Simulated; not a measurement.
# Single-point calculation of C$_{2}$H$_{9}$BSi$_{2}$

C$_{2}$H$_{9}$BSi$_{2}$, computed with RHF-MP2, frozen core/def2-QZVPP.

The geometry comes from this level: PBE0-D4/def2-TZVP.

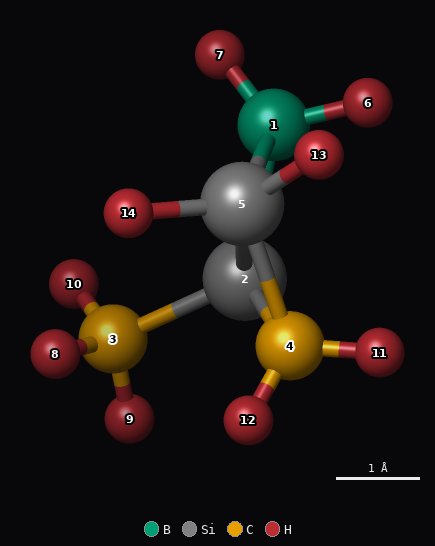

**Figure 1.** The structure as given in the input (ball-and-stick view, seen at a tilt; atoms are numbered from 1 in the order of the input). Bond lengths as drawn: B–H 1.20 to 1.21 Å, B–Si 1.92 to 2.14 Å, C–H 1.09 Å, C–Si 1.86 to 1.92 Å, H–Si 1.48 to 1.49 Å and Si–Si 2.41 Å.

Summary:

| quantity | value |
| --- | --- |
| outcome | converged |
| total energy | −18621.0408 eV |
| mean-field energy | −18600.2564 eV |
| SCF solution under orbital rotations | stable |
| hardware | 4 threads of Arm Neoverse V1, 23 GiB of memory available, shared host |
| wall time | 39 s (CPU time 2.5 min) |
| peak memory | 4.9 GiB |

Input:
```yaml
crystal:
  periodic: [false, false, false]
  atoms:
    - {symbol: B, position_ang: [0.259528, 1.724290, -0.498241]}
    - {symbol: Si, position_ang: [-0.444055, 0.372715, 0.675088]}
    - {symbol: C, position_ang: [0.461181, -0.468212, 2.075719]}
    - {symbol: C, position_ang: [-1.173327, -0.844844, -0.533659]}
    - {symbol: Si, position_ang: [0.273409, -0.126796, -1.574624]}
    - {symbol: H, position_ang: [-0.531958, 2.216133, -1.265906]}
    - {symbol: H, position_ang: [1.199006, 2.381504, -0.156913]}
    - {symbol: H, position_ang: [1.038154, -1.315203, 1.692117]}
    - {symbol: H, position_ang: [-0.255701, -0.864447, 2.801026]}
    - {symbol: H, position_ang: [1.135429, 0.219832, 2.587091]}
    - {symbol: H, position_ang: [-2.120253, -0.537034, -0.977860]}
    - {symbol: H, position_ang: [-1.180876, -1.904234, -0.288162]}
    - {symbol: H, position_ang: [-0.107458, 0.173710, -2.973770]}
    - {symbol: H, position_ang: [1.433920, -1.056514, -1.533007]}
basis:
  gaussian: {orbitals: "def2-QZVPP.json"}
correlation: {method: mp2}
```

Command:
```bash
dft run in.yaml --threads 4 --pin off --events-out ev --progress --plain --max-ram 10444MiB
```

Output:
```
Functional definition: HF
  name "HF"
  cite "Fock, Z. Phys. 61, 126 (1930) doi:10.1007/BF01340294"
  parent pbe
  exchange = exact_x
  correlation = 0
3392 factors; integrals over basis functions are off by at most 8.0e-4 eV
mean field evaluation 1: about -18595.4914 eV, gradient 3.9e1 eV
mean field evaluation 2: about -18595.6500 eV, gradient 3.9e1 eV
mean field evaluation 4: about -18600.1803 eV, gradient 3.9e0 eV
mean field evaluation 8: about -18600.2555 eV, gradient 3.0e-1 eV
mean field -18600.25635241 eV, -683.5468132445 hartree, gradient 8.4e-6 eV, S^2 0.000000; 0 other end points of the search recorded, 0 dependent functions left out
13 core orbitals not correlated: weight in the atoms' cores, before any rotation towards them, 1.000 or more for the frozen orbitals, at most 0.000 for the correlated occupied ones
reference -18600.25635241 eV, -683.5468132445 hartree; 14, 14 occupied and 554, 554 virtual orbitals, 3392 factors
second order -20.78445924 eV of doubles, -0.00000000 eV of singles
Total energy: -18621.04081165 eV, -684.3106280332 hartree
```
